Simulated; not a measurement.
# Magnetic order in a calculation of CrAgO₂

CrAgO₂, trigonal, space group R3̄m (No. 166). Collinear spins, PBEsol+U. Red arrows stand for moments up, blue ones for moments down; the arrows' direction in space is only a way to draw them. Other atoms are drawn small. Thin lines mark a cell that repeats in the calculation.

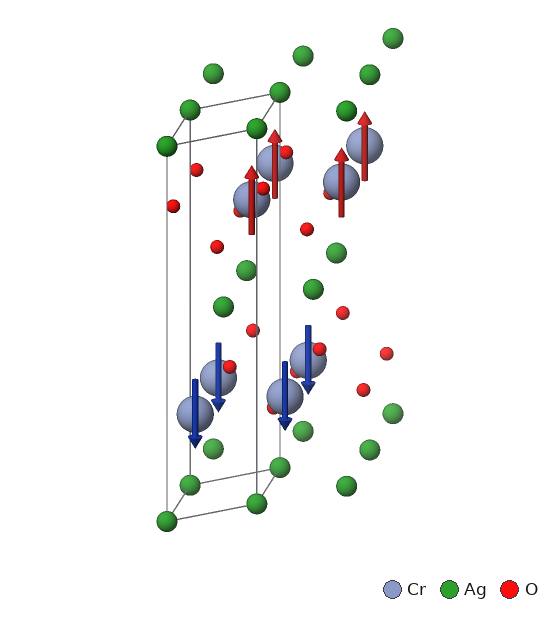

The Cr atoms carry 2.49 μB each, as the program attributes them to the atoms. Counted once each, as many moments point up as down, so the order is antiferromagnetic; the picture shows some atoms more than once. Seen from any one Cr atom, all six Cr at 2.98 Å are parallel; all six Cr at 5.17 Å are parallel; all six Cr at 5.97 Å are parallel; all six Cr at 6.41 Å are antiparallel. Whether this order is the lowest in energy takes runs of other orders to tell.

The run (SCF, PBEsol+U, spin-polarised, CrAgO2, 8 atoms, k-mesh 5×10×10, cutoff 420 eV) took 8.8 s on 4 threads of Arm Neoverse V1, shared host.
